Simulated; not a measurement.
# CsLuS₂: crystal structure

CsLuS₂, trigonal, space group R3̄m (No. 166), a = 3.951 Å and c = 23.720 Å. The picture shows the structure after relaxing cell and atoms with PBEsol.

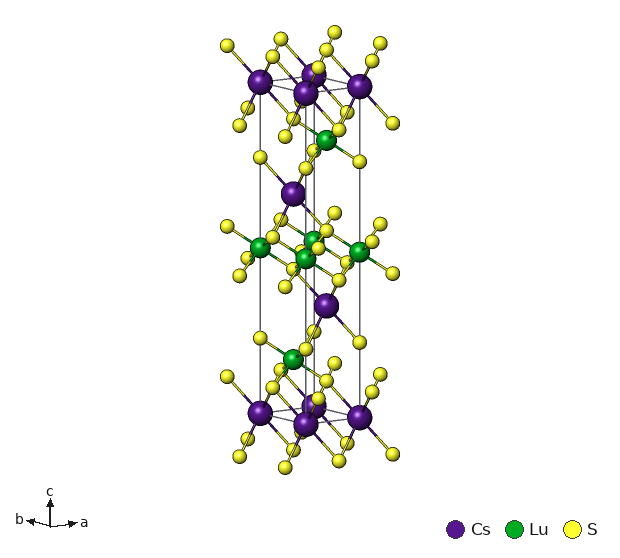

The frame is the conventional cell. Atoms beyond the cell are drawn where they complete the neighbours of those inside.

## Exercises

1. How many S atoms surround each Cs, and how far away?
2. By how many S atoms is Lu surrounded, and in which shape?

## Answers

1. Six S, 3.40 Å away.
2. Six S, at the corners of an octahedron, 2.69 Å away.

The structure is taken as given: this run doesn't tell whether it is the form that the compound takes at room conditions.

Measured cost: 15 s on 4 threads of Arm Neoverse V1, shared host (cell relaxation, PBEsol, CsLuS2, 4 atoms, k-mesh 9×9×9, cutoff 420 eV).
